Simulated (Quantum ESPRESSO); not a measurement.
**Band extrema and thermoelectric coefficients of PbSe (Clausthalite)**

Aim: where do the bands of PbSe (Clausthalite) have their extrema, how heavy are electrons and holes, and what Seebeck coefficient follows?

Calculated with Quantum ESPRESSO 7.5; DFT PBE, scalar-relativistic, plane waves, PseudoDojo norm-conserving pseudopotentials, table sr-pbe-0.4.1-standard.

**Measured values to reproduce.**

For PbSe, cubic rock salt (undoped, melt-grown polycrystalline PbSe, 300 K), “Multiple valence bands convergence and strong phonon scattering lead to high thermoelectric performance in p-type PbSe” (2022, pmc:9296461) gives, by infrared diffuse reflectance: band gap (optical gap from Kubelka-Munk analysis) about 0.24 eV [optical gap from Kubelka-Munk diffuse reflectance of a polycrystalline sample …].

**1. The structure**

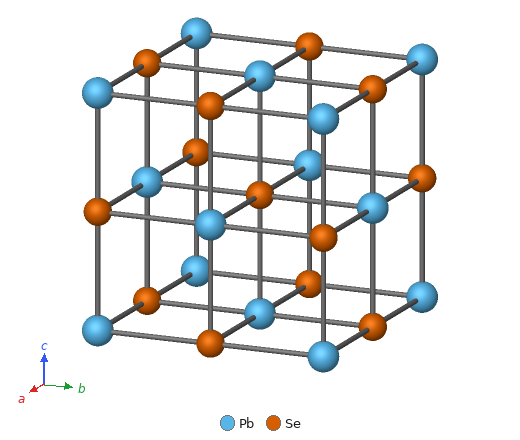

The starting structure, seen slightly off an axis (lead blue, selenium orange). This picture shows the conventional cell, with its axes. Some periodic images of atoms are drawn too.

**2. A first look on a coarse mesh**

A cheap first run: it tells metal from semiconductor and sets the mesh and the occupations of what follows.

Contents of probe.in:

```
&control
   calculation = 'scf'
   prefix = 'x'
   outdir = './tmp'
   pseudo_dir = './pseudo'
   tprnfor = .true.
   tstress = .true.
   verbosity = 'high'
/
&system
   ibrav = 0
   nat = 2
   ntyp = 2
   ecutwfc = 86.0
   occupations = 'smearing'
   smearing = 'gaussian'
   degauss = 0.01
/
&electrons
   conv_thr = 1.0d-07
   mixing_beta = 0.7
   electron_maxstep = 100
/
ATOMIC_SPECIES
 Pb    207.2000  Pb.upf
 Se     78.9710  Se.upf
CELL_PARAMETERS angstrom
     0.000000000    3.060650000    3.060650000
     3.060650000    0.000000000    3.060650000
     3.060650000    3.060650000    0.000000000
ATOMIC_POSITIONS crystal
 Pb     0.000000000   0.000000000   0.000000000
 Se     0.500000000   0.500000000   0.500000000
K_POINTS automatic
 6 6 6 0 0 0
```

Command:

```
$ OMP_NUM_THREADS=1 mpirun -n 4 pw.x -nk 4 -in probe.in > probe.out
```

Output:

```text
Program PWSCF v.7.5

     This program is part of the open-source Quantum ESPRESSO suite
     for quantum simulation of materials; please cite
         "P. Giannozzi et al., J. Phys.:Condens. Matter 21 395502 (2009);
         "P. Giannozzi et al., J. Phys.:Condens. Matter 29 465901 (2017);
         "P. Giannozzi et al., J. Chem. Phys. 152 154105 (2020);
     in publications or presentations arising from this work. More details at

     Message from routine setup:
     using ibrav=0 with symmetry is DISCOURAGED, use correct ibrav instead

     G-vector sticks info
     --------------------
     sticks:   dense  smooth     PW     G-vecs:    dense   smooth      PW
     Sum        1585    1585    451                41655    41655    6375

     Using Slab Decomposition

     bravais-lattice index     =            0
     lattice parameter (alat)  =       8.1795  a.u.
     unit-cell volume          =     386.9614 (a.u.)^3
     number of atoms/cell      =            2
     number of atomic types    =            2
     number of electrons       =        30.00
     number of Kohn-Sham states=           19
     kinetic-energy cutoff     =      86.0000  Ry
     charge density cutoff     =     344.0000  Ry
     scf convergence threshold =      1.0E-07
     mixing beta               =       0.7000
     number of iterations used =            8  plain     mixing
     Exchange-correlation= PBE
                           (   1   4   3   4   0   0   0)

     celldm(1)=   8.179515  celldm(2)=   0.000000  celldm(3)=   0.000000
     celldm(4)=   0.000000  celldm(5)=   0.000000  celldm(6)=   0.000000

     crystal axes: (cart. coord. in units of alat)
               a(1) = (   0.000000   0.707107   0.707107 )
               a(2) = (   0.707107   0.000000   0.707107 )
               a(3) = (   0.707107   0.707107   0.000000 )

     reciprocal axes: (cart. coord. in units 2 pi/alat)
               b(1) = ( -0.707107  0.707107  0.707107 )
               b(2) = (  0.707107 -0.707107  0.707107 )
               b(3) = (  0.707107  0.707107 -0.707107 )

     PseudoPot. # 1 for Pb read from file:
     ./pseudo/Pb.upf
     Pseudo is Norm-conserving + core correction, Zval = 14.0
     Using radial grid of 1678 points,  6 beta functions with:
                l(1) =   0
                l(2) =   0
                l(3) =   1
                l(4) =   1
                l(5) =   2
                l(6) =   2

     PseudoPot. # 2 for Se read from file:
     ./pseudo/Se.upf
     Pseudo is Norm-conserving + core correction, Zval = 16.0
     Using radial grid of 1214 points,  6 beta functions with:
                l(1) =   0
                l(2) =   0
                l(3) =   1
                l(4) =   1
                l(5) =   2
                l(6) =   2

     atomic species   valence    mass     pseudopotential
     Pb               14.00   207.20000     Pb( 1.00)
     Se               16.00    78.97100     Se( 1.00)

     48 Sym. Ops., with inversion, found

                                    s                        frac. trans.

      isym =  1     identity

 cryst.   s( 1) = (     1          0          0      )
                  (     0          1          0      )
                  (     0          0          1      )

 cart.    s( 1) = (  1.0000000 -0.0000000  0.0000000 )
                  ( -0.0000000  1.0000000  0.0000000 )
                  ( -0.0000000  0.0000000  1.0000000 )

      isym =  2     180 deg rotation - cart. axis [0,0,1]

 cryst.   s( 2) = (     0          1         -1      )
                  (     1          0         -1      )
                  (     0          0         -1      )

 cart.    s( 2) = ( -1.0000000  0.0000000  0.0000000 )
                  (  0.0000000 -1.0000000  0.0000000 )
                  (  0.0000000 -0.0000000  1.0000000 )

      isym =  3     180 deg rotation - cart. axis [0,1,0]

 cryst.   s( 3) = (     0         -1          1      )
                  (     0         -1          0      )
                  (     1         -1          0      )

 cart.    s( 3) = ( -1.0000000 -0.0000000 -0.0000000 )
                  (  0.0000000  1.0000000 -0.0000000 )
                  (  0.0000000  0.0000000 -1.0000000 )

      isym =  4     180 deg rotation - cart. axis [1,0,0]

 cryst.   s( 4) = (    -1          0          0      )
                  (    -1          0          1      )
                  (    -1          1          0      )

 cart.    s( 4) = (  1.0000000  0.0000000 -0.0000000 )
                  ( -0.0000000 -1.0000000 -0.0000000 )
                  ( -0.0000000 -0.0000000 -1.0000000 )

      isym =  5     180 deg rotation - cart. axis [1,1,0]

 cryst.   s( 5) = (    -1          0          1      )
[...]
cart.    s( 5) = ( -0.0000000  1.0000000 -0.0000000 )
[...]
isym =  6     180 deg rotation - cart. axis [1,-1,0]

 cryst.   s( 6) = (     0         -1          0      )
[...]
cart.    s( 6) = (  0.0000000 -1.0000000 -0.0000000 )
[...]
isym =  7      90 deg rotation - cart. axis [0,0,-1]

 cryst.   s( 7) = (     0          1          0      )
[...]
cart.    s( 7) = (  0.0000000  1.0000000  0.0000000 )
[...]
isym =  8      90 deg rotation - cart. axis [0,0,1]

 cryst.   s( 8) = (     1          0         -1      )
[...]
cart.    s( 8) = ( -0.0000000 -1.0000000  0.0000000 )
[...]
isym =  9     180 deg rotation - cart. axis [1,0,1]

 cryst.   s( 9) = (    -1          1          0      )
[...]
cart.    s( 9) = (  0.0000000  0.0000000  1.0000000 )
[...]
isym = 10     180 deg rotation - cart. axis [-1,0,1]

 cryst.   s(10) = (     0          0         -1      )
[...]
cart.    s(10) = ( -0.0000000  0.0000000 -1.0000000 )
[...]
isym = 11      90 deg rotation - cart. axis [0,1,0]

 cryst.   s(11) = (     0          0          1      )
[...]
cart.    s(11) = ( -0.0000000 -0.0000000  1.0000000 )
[...]
isym = 12      90 deg rotation - cart. axis [0,-1,0]

 cryst.   s(12) = (     1         -1          0      )
[...]
cart.    s(12) = (  0.0000000 -0.0000000 -1.0000000 )
[...]
isym = 13     180 deg rotation - cart. axis [0,1,1]

 cryst.   s(13) = (     1          0          0      )
[...]
cart.    s(13) = ( -1.0000000  0.0000000 -0.0000000 )
[...]
1.0000   1.0000   1.0000   1.0000   1.0000   1.0000   1.0000   0.0000
     0.0000   0.0000   0.0000

          k = 0.1179 0.1179-0.1179 (  5183 PWs)   bands (ev):

   -37.7898 -37.7898 -37.7874 -37.7874 -37.7874  -7.3325  -7.3325  -7.3296
    -7.3210  -7.3210  -3.8991   2.5261   7.6918   7.6918   8.0672  12.6289
    13.1529  13.1529  15.8414

     occupation numbers
     1.0000   1.0000   1.0000   1.0000   1.0000   1.0000   1.0000   1.0000
     1.0000   1.0000   1.0000   1.0000   1.0000   1.0000   1.0000   0.0000
     0.0000   0.0000   0.0000

          k = 0.2357 0.2357-0.2357 (  5237 PWs)   bands (ev):

   -37.7897 -37.7897 -37.7873 -37.7873 -37.7873  -7.3445  -7.3445  -7.3281
    -7.3048  -7.3048  -3.3863   1.3208   7.8850   7.8850   8.8178  10.8395
    11.7732  11.7732  16.6108

     occupation numbers
     1.0000   1.0000   1.0000   1.0000   1.0000   1.0000   1.0000   1.0000
     1.0000   1.0000   1.0000   1.0000   1.0000   1.0000   1.0000   0.0000
     0.0000   0.0000   0.0000

          k =-0.3536-0.3536 0.3536 (  5210 PWs)   bands (ev):

   -37.7897 -37.7897 -37.7873 -37.7873 -37.7873  -7.3506  -7.3506  -7.3276
    -7.2966  -7.2966  -3.0422   0.6885   8.0218   8.0218   9.4893   9.7868
    11.1911  11.1911  18.0464

     occupation numbers
     1.0000   1.0000   1.0000   1.0000   1.0000   1.0000   1.0000   1.0000
     1.0000   1.0000   1.0000   1.0000   1.0000   1.0000   0.9390   0.0610
     0.0000   0.0000   0.0000

          k = 0.2357 0.0000-0.0000 (  5189 PWs)   bands (ev):

[...]
14.0676  14.0676  14.7105

     occupation numbers
[...]
0.0000   0.0000   0.0000

          k = 0.3536 0.1179-0.1179 (  5204 PWs)   bands (ev):

[...]
13.1584  13.3729  15.0493

     occupation numbers
[...]
0.0000   0.0000   0.0000

          k =-0.2357-0.4714 0.4714 (  5205 PWs)   bands (ev):

[...]
12.2448  12.9461  16.4920

     occupation numbers
[...]
0.0000   0.0000   0.0000

          k =-0.1179-0.3536 0.3536 (  5206 PWs)   bands (ev):

[...]
11.5444  13.4514  17.1753

     occupation numbers
[...]
0.0000   0.0000   0.0000

          k = 0.0000-0.2357 0.2357 (  5216 PWs)   bands (ev):

[...]
occupation numbers
[...]
k = 0.4714 0.0000-0.0000 (  5193 PWs)   bands (ev):

[...]
occupation numbers
[...]
k =-0.1179-0.5893 0.5893 (  5235 PWs)   bands (ev):

[...]
occupation numbers
[...]
k =-0.0000-0.4714 0.4714 (  5202 PWs)   bands (ev):

[...]
occupation numbers
[...]
k =-0.7071 0.0000 0.0000 (  5218 PWs)   bands (ev):

[...]
occupation numbers
[...]
k =-0.2357-0.4714 0.7071 (  5227 PWs)   bands (ev):

[...]
occupation numbers
[...]
k =-0.1179-0.3536 0.5893 (  5220 PWs)   bands (ev):

   -37.7898 -37.7897 -37.7873 -37.7873 -37.7873  -7.3996  -7.3322  -7.3172
    -7.3143  -7.2913  -2.7482   1.2225   5.7160   5.9304   8.6703  11.1290
[...]
occupation numbers
     1.0000   1.0000   1.0000   1.0000   1.0000   1.0000   1.0000   1.0000
     1.0000   1.0000   1.0000   1.0000   1.0000   1.0000   1.0000   0.0000
[...]
k =-0.7071 0.2357 0.0000 (  5214 PWs)   bands (ev):

   -37.7898 -37.7897 -37.7874 -37.7873 -37.7873  -7.4276  -7.3336  -7.3193
    -7.3022  -7.2858  -2.6506   1.6099   4.8656   5.7183   7.8592  12.4443
[...]
occupation numbers
     1.0000   1.0000   1.0000   1.0000   1.0000   1.0000   1.0000   1.0000
     1.0000   1.0000   1.0000   1.0000   1.0000   1.0000   1.0000   0.0000
[...]
the Fermi energy is     9.6380 ev

!    total energy              =    -383.31957136 Ry
     estimated scf accuracy    <       0.00000002 Ry
     smearing contrib. (-TS)   =      -0.00006321 Ry
     internal energy E=F+TS    =    -383.31950815 Ry

     The total energy is F=E-TS. E is the sum of the following terms:
     one-electron contribution =    -173.56286803 Ry
     hartree contribution      =     100.02522214 Ry
     xc contribution           =     -88.42546159 Ry
     ewald contribution        =    -221.35640068 Ry

     convergence has been achieved in   7 iterations

     Forces acting on atoms (cartesian axes, Ry/au):

     atom    1 type  1   force =    -0.00000000    0.00000000    0.00000000
     atom    2 type  2   force =     0.00000000    0.00000000    0.00000000
     The non-local contrib.  to forces
     atom    1 type  1   force =     0.00000000   -0.00000000   -0.00000000
     atom    2 type  2   force =     0.00000000   -0.00000000    0.00000000
     The ionic contribution  to forces
     atom    1 type  1   force =    -0.00000000   -0.00000000   -0.00000000
     atom    2 type  2   force =    -0.00000000    0.00000000   -0.00000000
     The local contribution  to forces
     atom    1 type  1   force =    -0.00000000   -0.00000000    0.00000000
     atom    2 type  2   force =     0.00000000    0.00000000    0.00000000
     The core correction contribution to forces
     atom    1 type  1   force =    -0.00000000   -0.00000000    0.00000000
     atom    2 type  2   force =    -0.00000000    0.00000000    0.00000000
     The Hubbard contrib.    to forces
     atom    1 type  1   force =     0.00000000    0.00000000    0.00000000
     atom    2 type  2   force =     0.00000000    0.00000000    0.00000000
     The SCF correction term to forces
     atom    1 type  1   force =     0.00000000    0.00000000   -0.00000000
     atom    2 type  2   force =    -0.00000000    0.00000000   -0.00000000

     Total force =     0.000000     Total SCF correction =     0.000000

     Computing stress (Cartesian axis) and pressure

          total   stress  (Ry/bohr**3)                   (kbar)     P=       23.31
   0.00015849  -0.00000000  -0.00000000           23.31       -0.00       -0.00
  -0.00000000   0.00015849  -0.00000000           -0.00       23.31       -0.00
  -0.00000000   0.00000000   0.00015849           -0.00        0.00       23.31

     kinetic stress (kbar)  57254.56      0.00      0.00
[...]
local   stress (kbar)    938.97     -0.00      0.00
[...]
nonloc. stress (kbar) -35265.49      0.00     -0.00
[...]
hartree stress (kbar)  12675.01     -0.00      0.00
[...]
exc-cor stress (kbar)  11674.46     -0.00      0.00
[...]
corecor stress (kbar) -19204.32     -0.00      0.00
[...]
ewald   stress (kbar) -28049.87      0.00      0.00
[...]
hubbard stress (kbar)      0.00      0.00      0.00
[...]
DFT-D   stress (kbar)      0.00      0.00      0.00
[...]
XDM     stress (kbar)      0.00      0.00      0.00
[...]
dft-nl  stress (kbar)      0.00      0.00      0.00
                                0.00      0.00      0.00
                                0.00      0.00      0.00

     TS-vdW  stress (kbar)      0.00      0.00      0.00
                                0.00      0.00      0.00
                                0.00      0.00      0.00

     MDB     stress (kbar)      0.00      0.00      0.00
                                0.00      0.00      0.00
                                0.00      0.00      0.00

     3D-RISM stress (kbar)      0.00      0.00      0.00
                                0.00      0.00      0.00
                                0.00      0.00      0.00

     Writing all to output data dir ./tmp/x.save/ :
     XML data file, charge density, pseudopotentials, collected wavefunctions

   JOB DONE.
```

Elapsed: 7.9 s, on 4 MPI ranks of AMD EPYC 7R43, shared host; peak memory 0.08 GiB; 30 s of CPU time.

Numbers from this step:

```yaml
free_energy: -5215.3285 eV
energy_per_atom: -2607.6640 eV
volume_per_atom: 28.67 Å³
pressure: 2.331 GPa
gap_on_the_ground_state_mesh: 0.2975 eV
```

The cell starts compressed (2.3 GPa), and the mesh shows a gap of 0.30 eV.

(Part 1 of 4 ends here.)

[Launcher and loader lines and one remark on files are left out of these logs.]

[Logs are printed without paths, hosts, clocks, repeated set-up lines and the standing remarks that a program may print on its own settings, such as how far it seeks lower states.]

[Hosts, paths, dates, database ids (printed as entryN), source tags and the programs' standing remarks are cut or masked in the printed files.]
